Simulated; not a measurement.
**CH₆Si (singlet): RPA-PBE over a scan of the distance C1–H5 along a hydrogen transfer, cc-pVDZ**

How well do these functionals follow the top wave-function level for CH₆Si (singlet) over a scan of the distance C1–H5 along a hydrogen transfer?

Computed with an electronic-structure code, Gaussian basis. Level: cc-pVDZ, all electrons in the functionals, frozen cores in the correlation of double hybrids and RPA.

To be run: RPA-PBE, at 1.013 Å; 1.090 Å; 1.144 Å; 1.198 Å; 1.252 Å; 1.306 Å; 1.361 Å; 1.415 Å; 1.469 Å.

2 further runs of the same task are left out: 2 that didn't finish.

## 1. What is computed

The geometry derives from fragments relaxed apart (PBE0/def2-TZVP) and kept rigid, so it is no stationary point. A hydrogen atom is moved between rigid fragments.

8 atoms, charge 0, spin multiplicity 1.

Atoms are counted from 1 here; the program's logs count them from 0.

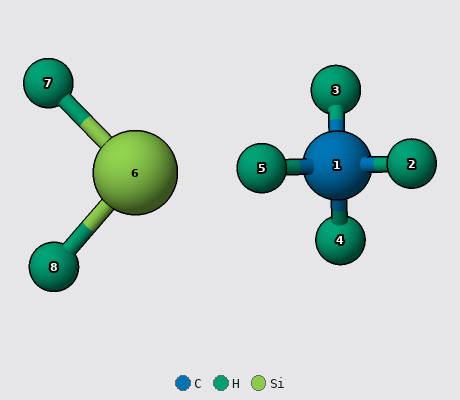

The structure; carbon blue, hydrogen teal, silicon green; atoms are numbered from 1 in the order of the file.

Geometry (Å):

```
C    -1.9244    0.0382    0.0000
H    -2.2876    1.0655    0.0000
H    -2.2876   -0.4755    0.8897
H    -2.2876   -0.4755   -0.8897
H    -0.8348    0.0382    0.0000
Si    0.9846    0.0382    0.0000
H     1.5968   -0.8361    1.0900
H     1.5968   -0.8361   -1.0900
```

No dispersion term is added.

The geometry shown and the zero of energy belong to the point 1.090 Å. The yardstick, UCCSD(T), and other wave-function levels (R restricted, U unrestricted, valence and pair active spaces) come from earlier runs.

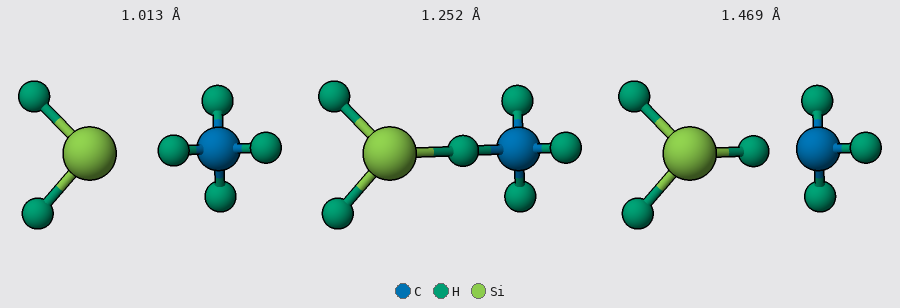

Three points of the scan; sticks are drawn by distance.

## 2. RPA-PBE, 1.013 Å

Input file in.yaml:

```yaml
crystal:
  periodic: [false, false, false]
  atoms:
    - {symbol: C, position_ang: [-1.922722, 0.038195, -0.000001]}
    - {symbol: H, position_ang: [-2.285928, 1.065495, 0.000000]}
    - {symbol: H, position_ang: [-2.285928, -0.475456, 0.889668]}
    - {symbol: H, position_ang: [-2.285927, -0.475456, -0.889669]}
    - {symbol: H, position_ang: [-0.909722, 0.038195, 0.000000]}
    - {symbol: Si, position_ang: [0.986278, 0.038195, 0.000000]}
    - {symbol: H, position_ang: [1.598458, -0.836090, 1.090013]}
    - {symbol: H, position_ang: [1.598459, -0.836089, -1.090012]}
basis:
  gaussian: {orbitals: cc-pVDZ}
magnetization: {spin_polarized: true, initial_magnetization: 0}
hamiltonian: {xc: {name: PBE}}
correlation: {method: rpa, electrons: outside_noble_gas}
```

On the command line:

```
> dft run in.yaml --threads 1 --pin off --events-out ev --progress --plain --max-ram 2393MiB
```

The program printed:

```text
Functional definition: PBE
  name "PBE"
  cite "Perdew, Burke & Ernzerhof, Phys. Rev. Lett. 77, 3865 (1996) doi:10.1103/PhysRevLett.77.3865"
  parent pbe
  parameter kappa = 0.804
  parameter beta = 0.06672455060314922
  exchange = pbe_x(kappa = kappa, mu = beta*pi^2/3)
  correlation = pbe_c(beta = beta)
572 factors; integrals over basis functions are off by at most 1.2e-3 eV
mean field evaluation 1: about -8996.2459 eV, gradient 3.7e1 eV
mean field evaluation 2: about -8996.2398 eV, gradient 3.7e1 eV
mean field evaluation 4: about -9002.9285 eV, gradient 7.1e0 eV
mean field evaluation 8: about -9003.4685 eV, gradient 2.0e-1 eV
mean field evaluation 16: about -9003.4689 eV, gradient 7.8e-6 eV
mean field evaluation 32: about -8988.1303 eV, gradient 2.4e1 eV
mean field -9003.46885626 eV, -330.8713776970 hartree, gradient 7.8e-6 eV, S^2 0.000000; 2 other end points of the search recorded, 0 dependent functions left out
6 core orbitals not correlated: weight in the atoms' cores, before any rotation towards them, 1.000 or more for the frozen orbitals, at most 0.000 for the correlated occupied ones
reference -8984.18757774 eV, -330.1628037809 hartree; 7, 7 occupied and 49, 49 virtual orbitals, 572 factors
Total energy: -8997.71478160 eV, -330.6599193536 hartree
```

It took 3.6 s on 1 thread of Intel Xeon Platinum 8259CL at 2.50GHz, shared host.

From the report: ⟨S²⟩ of the determinant 0.000 (pure singlet: 0.00).

## 3. RPA-PBE, 1.090 Å

Input file in.yaml:

```yaml
crystal:
  periodic: [false, false, false]
  atoms:
    - {symbol: C, position_ang: [-1.924395, 0.038195, -0.000001]}
    - {symbol: H, position_ang: [-2.287601, 1.065495, 0.000000]}
    - {symbol: H, position_ang: [-2.287601, -0.475456, 0.889668]}
    - {symbol: H, position_ang: [-2.287601, -0.475456, -0.889669]}
    - {symbol: H, position_ang: [-0.834779, 0.038195, 0.000000]}
    - {symbol: Si, position_ang: [0.984605, 0.038195, 0.000000]}
    - {symbol: H, position_ang: [1.596785, -0.836090, 1.090013]}
    - {symbol: H, position_ang: [1.596785, -0.836089, -1.090012]}
basis:
  gaussian: {orbitals: cc-pVDZ}
magnetization: {spin_polarized: true, initial_magnetization: 0}
hamiltonian: {xc: {name: PBE}}
correlation: {method: rpa, electrons: outside_noble_gas}
```

Same command.

The program printed (excerpt; [...] marks lines left out):

```text
Functional definition: PBE
  name "PBE"
  cite "Perdew, Burke & Ernzerhof, Phys. Rev. Lett. 77, 3865 (1996) doi:10.1103/PhysRevLett.77.3865"
  parent pbe
[...]
570 factors; integrals over basis functions are off by at most 1.4e-3 eV
[...]
mean field -9003.63506635 eV, -330.8774858054 hartree, gradient 7.3e-6 eV, S^2 0.000000; 3 other end points of the search recorded, 0 dependent functions left out
6 core orbitals not correlated: weight in the atoms' cores, before any rotation towards them, 1.000 or more for the frozen orbitals, at most 0.000 for the correlated occupied ones
reference -8984.21290688 eV, -330.1637346095 hartree; 7, 7 occupied and 49, 49 virtual orbitals, 570 factors
Total energy: -8997.84405012 eV, -330.6646698841 hartree
```

It took 4.5 s on 1 thread of Intel Xeon Platinum 8259CL at 2.50GHz, shared host.

From the report: ⟨S²⟩ of the determinant 0.000 (pure singlet: 0.00).

## 4. RPA-PBE, 1.144 Å

Input file in.yaml:

```yaml
crystal:
  periodic: [false, false, false]
  atoms:
    - {symbol: C, position_ang: [-1.925583, 0.038195, -0.000001]}
    - {symbol: H, position_ang: [-2.288789, 1.065495, 0.000000]}
    - {symbol: H, position_ang: [-2.288789, -0.475456, 0.889668]}
    - {symbol: H, position_ang: [-2.288789, -0.475456, -0.889669]}
    - {symbol: H, position_ang: [-0.781583, 0.038195, 0.000000]}
    - {symbol: Si, position_ang: [0.983417, 0.038195, 0.000000]}
    - {symbol: H, position_ang: [1.595597, -0.836090, 1.090013]}
    - {symbol: H, position_ang: [1.595597, -0.836089, -1.090012]}
basis:
  gaussian: {orbitals: cc-pVDZ}
magnetization: {spin_polarized: true, initial_magnetization: 0}
hamiltonian: {xc: {name: PBE}}
correlation: {method: rpa, electrons: outside_noble_gas}
```

The command is unchanged.

The program printed (excerpt; [...] marks lines left out):

```text
Functional definition: PBE
  name "PBE"
  cite "Perdew, Burke & Ernzerhof, Phys. Rev. Lett. 77, 3865 (1996) doi:10.1103/PhysRevLett.77.3865"
  parent pbe
[...]
570 factors; integrals over basis functions are off by at most 1.4e-3 eV
[...]
mean field -9003.62588039 eV, -330.8771482275 hartree, gradient 6.7e-7 eV, S^2 0.000000; 4 other end points of the search recorded, 0 dependent functions left out
6 core orbitals not correlated: weight in the atoms' cores, before any rotation towards them, 1.000 or more for the frozen orbitals, at most 0.000 for the correlated occupied ones
reference -8984.09372710 eV, -330.1593548336 hartree; 7, 7 occupied and 49, 49 virtual orbitals, 570 factors
Total energy: -8997.80480563 eV, -330.6632276756 hartree
```

Run time: 6 s. Hardware: 1 thread of Intel Xeon Platinum 8259CL at 2.50GHz, shared host.

From the report: ⟨S²⟩ of the determinant 0.000 (pure singlet: 0.00).

From 1.090 Å: +3.8 kJ/mol.

## 5. RPA-PBE, 1.198 Å

Input file in.yaml:

```yaml
crystal:
  periodic: [false, false, false]
  atoms:
    - {symbol: C, position_ang: [-1.926763, 0.038195, -0.000001]}
    - {symbol: H, position_ang: [-2.289969, 1.065495, 0.000000]}
    - {symbol: H, position_ang: [-2.289969, -0.475456, 0.889668]}
    - {symbol: H, position_ang: [-2.289968, -0.475456, -0.889669]}
    - {symbol: H, position_ang: [-0.728763, 0.038195, 0.000000]}
    - {symbol: Si, position_ang: [0.982237, 0.038195, 0.000000]}
    - {symbol: H, position_ang: [1.594417, -0.836090, 1.090013]}
    - {symbol: H, position_ang: [1.594418, -0.836089, -1.090012]}
basis:
  gaussian: {orbitals: cc-pVDZ}
magnetization: {spin_polarized: true, initial_magnetization: 0}
hamiltonian: {xc: {name: PBE}}
correlation: {method: rpa, electrons: outside_noble_gas}
```

The command is unchanged.

The program printed (excerpt; [...] marks lines left out):

```text
Functional definition: PBE
  name "PBE"
  cite "Perdew, Burke & Ernzerhof, Phys. Rev. Lett. 77, 3865 (1996) doi:10.1103/PhysRevLett.77.3865"
  parent pbe
[...]
571 factors; integrals over basis functions are off by at most 1.2e-3 eV
[...]
mean field -9003.54493941 eV, -330.8741737013 hartree, gradient 1.4e-6 eV, S^2 0.000000; 3 other end points of the search recorded, 0 dependent functions left out
6 core orbitals not correlated: weight in the atoms' cores, before any rotation towards them, 1.000 or more for the frozen orbitals, at most 0.000 for the correlated occupied ones
reference -8983.89677477 eV, -330.1521169689 hartree; 7, 7 occupied and 49, 49 virtual orbitals, 571 factors
Total energy: -8997.69348364 eV, -330.6591366681 hartree
```

Wall time 4.2 s (1 thread of Intel Xeon Platinum 8259CL at 2.50GHz, shared host).

From the report: ⟨S²⟩ of the determinant 0.000 (pure singlet: 0.00).

From 1.090 Å: +14.5 kJ/mol.

## 6. RPA-PBE, 1.252 Å

Input file in.yaml:

```yaml
crystal:
  periodic: [false, false, false]
  atoms:
    - {symbol: C, position_ang: [-1.927942, 0.038195, -0.000001]}
    - {symbol: H, position_ang: [-2.291148, 1.065495, 0.000000]}
    - {symbol: H, position_ang: [-2.291148, -0.475456, 0.889668]}
    - {symbol: H, position_ang: [-2.291148, -0.475456, -0.889669]}
    - {symbol: H, position_ang: [-0.675942, 0.038195, 0.000000]}
    - {symbol: Si, position_ang: [0.981058, 0.038195, 0.000000]}
    - {symbol: H, position_ang: [1.593238, -0.836090, 1.090013]}
    - {symbol: H, position_ang: [1.593238, -0.836089, -1.090012]}
basis:
  gaussian: {orbitals: cc-pVDZ}
magnetization: {spin_polarized: true, initial_magnetization: 0}
hamiltonian: {xc: {name: PBE}}
correlation: {method: rpa, electrons: outside_noble_gas}
```

Same command.

The program printed (excerpt; [...] marks lines left out):

```text
Functional definition: PBE
  name "PBE"
  cite "Perdew, Burke & Ernzerhof, Phys. Rev. Lett. 77, 3865 (1996) doi:10.1103/PhysRevLett.77.3865"
  parent pbe
[...]
572 factors; integrals over basis functions are off by at most 1.2e-3 eV
[...]
mean field -9003.41193577 eV, -330.8692859079 hartree, gradient 1.8e-6 eV, S^2 0.000000; 3 other end points of the search recorded, 0 dependent functions left out
6 core orbitals not correlated: weight in the atoms' cores, before any rotation towards them, 1.000 or more for the frozen orbitals, at most 0.000 for the correlated occupied ones
reference -8983.64263191 eV, -330.1427773911 hartree; 7, 7 occupied and 49, 49 virtual orbitals, 572 factors
Total energy: -8997.53206874 eV, -330.6532047799 hartree
```

Wall time 5.5 s (1 thread of Intel Xeon Platinum 8259CL at 2.50GHz, shared host).

From the report: ⟨S²⟩ of the determinant 0.000 (pure singlet: 0.00).

From 1.090 Å: +30.1 kJ/mol.

## 7. RPA-PBE, 1.306 Å

Input file in.yaml:

```yaml
crystal:
  periodic: [false, false, false]
  atoms:
    - {symbol: C, position_ang: [-1.929122, 0.038195, -0.000001]}
    - {symbol: H, position_ang: [-2.292328, 1.065495, 0.000000]}
    - {symbol: H, position_ang: [-2.292328, -0.475456, 0.889668]}
    - {symbol: H, position_ang: [-2.292327, -0.475456, -0.889669]}
    - {symbol: H, position_ang: [-0.623122, 0.038195, 0.000000]}
    - {symbol: Si, position_ang: [0.979878, 0.038195, 0.000000]}
    - {symbol: H, position_ang: [1.592058, -0.836090, 1.090013]}
    - {symbol: H, position_ang: [1.592059, -0.836089, -1.090012]}
basis:
  gaussian: {orbitals: cc-pVDZ}
magnetization: {spin_polarized: true, initial_magnetization: 0}
hamiltonian: {xc: {name: PBE}}
correlation: {method: rpa, electrons: outside_noble_gas}
```

Launched as before.

The program printed (excerpt; [...] marks lines left out):

```text
Functional definition: PBE
  name "PBE"
  cite "Perdew, Burke & Ernzerhof, Phys. Rev. Lett. 77, 3865 (1996) doi:10.1103/PhysRevLett.77.3865"
  parent pbe
[...]
572 factors; integrals over basis functions are off by at most 1.3e-3 eV
[...]
mean field -9003.23952367 eV, -330.8629498799 hartree, gradient 2.6e-6 eV, S^2 0.000000; 4 other end points of the search recorded, 0 dependent functions left out
6 core orbitals not correlated: weight in the atoms' cores, before any rotation towards them, 1.000 or more for the frozen orbitals, at most 0.000 for the correlated occupied ones
reference -8983.34607349 eV, -330.1318790701 hartree; 7, 7 occupied and 49, 49 virtual orbitals, 572 factors
Total energy: -8997.33573255 eV, -330.6459895582 hartree
```

Wall time 7.5 s (1 thread of Intel Xeon Platinum 8259CL at 2.50GHz, shared host).

From the report: ⟨S²⟩ of the determinant 0.000 (pure singlet: 0.00).

From 1.090 Å: +49.0 kJ/mol.

## 8. RPA-PBE, 1.361 Å

Input file in.yaml:

```yaml
crystal:
  periodic: [false, false, false]
  atoms:
    - {symbol: C, position_ang: [-1.930323, 0.038195, -0.000001]}
    - {symbol: H, position_ang: [-2.293529, 1.065495, 0.000000]}
    - {symbol: H, position_ang: [-2.293529, -0.475456, 0.889668]}
    - {symbol: H, position_ang: [-2.293529, -0.475456, -0.889669]}
    - {symbol: H, position_ang: [-0.569323, 0.038195, 0.000000]}
    - {symbol: Si, position_ang: [0.978677, 0.038195, 0.000000]}
    - {symbol: H, position_ang: [1.590857, -0.836090, 1.090013]}
    - {symbol: H, position_ang: [1.590857, -0.836089, -1.090012]}
basis:
  gaussian: {orbitals: cc-pVDZ}
magnetization: {spin_polarized: true, initial_magnetization: 0}
hamiltonian: {xc: {name: PBE}}
correlation: {method: rpa, electrons: outside_noble_gas}
```

Launched as before.

The program printed (excerpt; [...] marks lines left out):

```text
Functional definition: PBE
  name "PBE"
  cite "Perdew, Burke & Ernzerhof, Phys. Rev. Lett. 77, 3865 (1996) doi:10.1103/PhysRevLett.77.3865"
  parent pbe
[...]
574 factors; integrals over basis functions are off by at most 1.2e-3 eV
[...]
mean field -9003.03031399 eV, -330.8552615661 hartree, gradient 4.0e-6 eV, S^2 0.000000; 4 other end points of the search recorded, 0 dependent functions left out
6 core orbitals not correlated: weight in the atoms' cores, before any rotation towards them, 1.000 or more for the frozen orbitals, at most 0.000 for the correlated occupied ones
reference -8983.00997891 eV, -330.1195278222 hartree; 7, 7 occupied and 49, 49 virtual orbitals, 574 factors
Total energy: -8997.10910602 eV, -330.6376611865 hartree
```

Wall time 6 s (1 thread of Intel Xeon Platinum 8259CL at 2.50GHz, shared host).

From the report: ⟨S²⟩ of the determinant 0.000 (pure singlet: 0.00).

From 1.090 Å: +70.9 kJ/mol.

## 9. RPA-PBE, 1.415 Å

Input file in.yaml:

```yaml
crystal:
  periodic: [false, false, false]
  atoms:
    - {symbol: C, position_ang: [-1.931503, 0.038195, -0.000001]}
    - {symbol: H, position_ang: [-2.294709, 1.065495, 0.000000]}
    - {symbol: H, position_ang: [-2.294709, -0.475456, 0.889668]}
    - {symbol: H, position_ang: [-2.294708, -0.475456, -0.889669]}
    - {symbol: H, position_ang: [-0.516503, 0.038195, 0.000000]}
    - {symbol: Si, position_ang: [0.977497, 0.038195, 0.000000]}
    - {symbol: H, position_ang: [1.589677, -0.836090, 1.090013]}
    - {symbol: H, position_ang: [1.589678, -0.836089, -1.090012]}
basis:
  gaussian: {orbitals: cc-pVDZ}
magnetization: {spin_polarized: true, initial_magnetization: 0}
hamiltonian: {xc: {name: PBE}}
correlation: {method: rpa, electrons: outside_noble_gas}
```

Launched as before.

The program printed (excerpt; [...] marks lines left out):

```text
Functional definition: PBE
  name "PBE"
  cite "Perdew, Burke & Ernzerhof, Phys. Rev. Lett. 77, 3865 (1996) doi:10.1103/PhysRevLett.77.3865"
  parent pbe
[...]
574 factors; integrals over basis functions are off by at most 1.2e-3 eV
[...]
mean field -9002.79315112 eV, -330.8465459913 hartree, gradient 4.3e-6 eV, S^2 0.000000; 4 other end points of the search recorded, 0 dependent functions left out
6 core orbitals not correlated: weight in the atoms' cores, before any rotation towards them, 1.000 or more for the frozen orbitals, at most 0.000 for the correlated occupied ones
reference -8982.65066185 eV, -330.1063231636 hartree; 7, 7 occupied and 49, 49 virtual orbitals, 574 factors
Total energy: -8996.86338434 eV, -330.6286310816 hartree
```

Run time: 9.5 s. Hardware: 1 thread of Intel Xeon Platinum 8259CL at 2.50GHz, shared host.

From the report: ⟨S²⟩ of the determinant 0.000 (pure singlet: 0.00).

From 1.090 Å: +94.6 kJ/mol.

## 10. RPA-PBE, 1.469 Å

Input file in.yaml:

```yaml
crystal:
  periodic: [false, false, false]
  atoms:
    - {symbol: C, position_ang: [-1.932682, 0.038195, -0.000001]}
    - {symbol: H, position_ang: [-2.295888, 1.065495, 0.000000]}
    - {symbol: H, position_ang: [-2.295888, -0.475456, 0.889668]}
    - {symbol: H, position_ang: [-2.295888, -0.475456, -0.889669]}
    - {symbol: H, position_ang: [-0.463682, 0.038195, 0.000000]}
    - {symbol: Si, position_ang: [0.976318, 0.038195, 0.000000]}
    - {symbol: H, position_ang: [1.588498, -0.836090, 1.090013]}
    - {symbol: H, position_ang: [1.588498, -0.836089, -1.090012]}
basis:
  gaussian: {orbitals: cc-pVDZ}
magnetization: {spin_polarized: true, initial_magnetization: 0}
hamiltonian: {xc: {name: PBE}}
correlation: {method: rpa, electrons: outside_noble_gas}
```

Same command.

The program printed (excerpt; [...] marks lines left out):

```text
Functional definition: PBE
  name "PBE"
  cite "Perdew, Burke & Ernzerhof, Phys. Rev. Lett. 77, 3865 (1996) doi:10.1103/PhysRevLett.77.3865"
  parent pbe
[...]
574 factors; integrals over basis functions are off by at most 1.2e-3 eV
[...]
mean field -9002.52059118 eV, -330.8365295982 hartree, gradient 5.8e-6 eV, S^2 0.000000; 3 other end points of the search recorded, 0 dependent functions left out
6 core orbitals not correlated: weight in the atoms' cores, before any rotation towards them, 1.000 or more for the frozen orbitals, at most 0.000 for the correlated occupied ones
reference -8982.26108446 eV, -330.0920064587 hartree; 7, 7 occupied and 49, 49 virtual orbitals, 574 factors
Total energy: -8996.59160546 eV, -330.6186433917 hartree
```

It took 9.5 s on 1 thread of Intel Xeon Platinum 8259CL at 2.50GHz, shared host.

From the report: ⟨S²⟩ of the determinant 0.000 (pure singlet: 0.00).

From 1.090 Å: +120.8 kJ/mol.

## 11. Against the wave-function levels

No level is safe as a reference over these points; UCCSD(T) serves as a yardstick only. It comes from earlier runs at the same points. Energies in kJ/mol, counted from 1.090 Å; blanks weren't run or aren't comparable.

| level | 1.013 Å | 1.090 Å | 1.144 Å | 1.198 Å | 1.252 Å | 1.306 Å | 1.361 Å | 1.415 Å | 1.469 Å |
| --- | --- | --- | --- | --- | --- | --- | --- | --- | --- |
| UCCSD(T) | 11.0 | 0.0 | 4.8 | 16.6 | 35.5 | 56.9 | 81.7 | 108.2 | 135.8 |
| RPA-PBE | 12.5 | 0.0 | 3.8 | 14.5 | 30.1 | 49.0 | 70.9 | 94.6 | 120.8 |

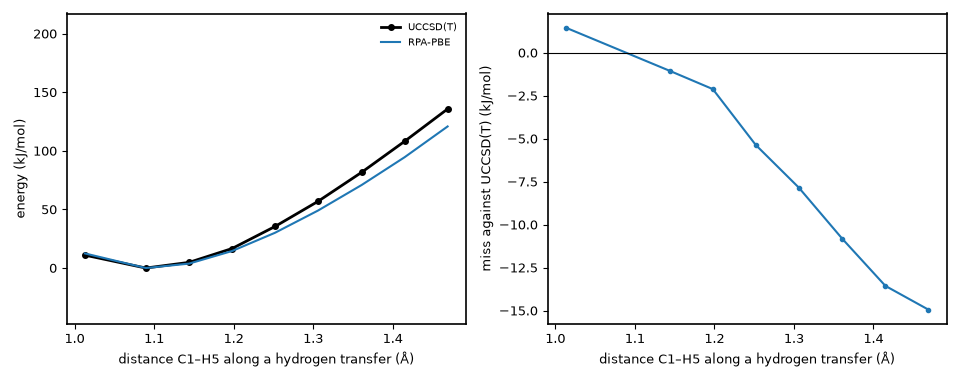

Left: the curves (the axis may cut off levels that run far away). Right: misses against UCCSD(T), in the same colours.

Largest miss and mean time a point (UCCSD(T) took 16 s a point; shared hosts):

| level | largest miss (kJ/mol) | where | time a point |
| --- | --- | --- | --- |
| RPA-PBE | -14.9 | 1.469 Å | 6.3 s |

## 12. What came out

| quantity | value |
| --- | --- |
| span of the UCCSD(T) curve | 135.8 kJ/mol |
| largest miss, RPA-PBE | -14.9 kJ/mol (1.469 Å) |

RPA-PBE strays by up to 14.9 kJ/mol, at 1.469 Å. Functionals and the yardstick converge differently with the basis, so part of each miss in cc-pVDZ is the basis. The yardstick itself may be off where one determinant is a poor start.
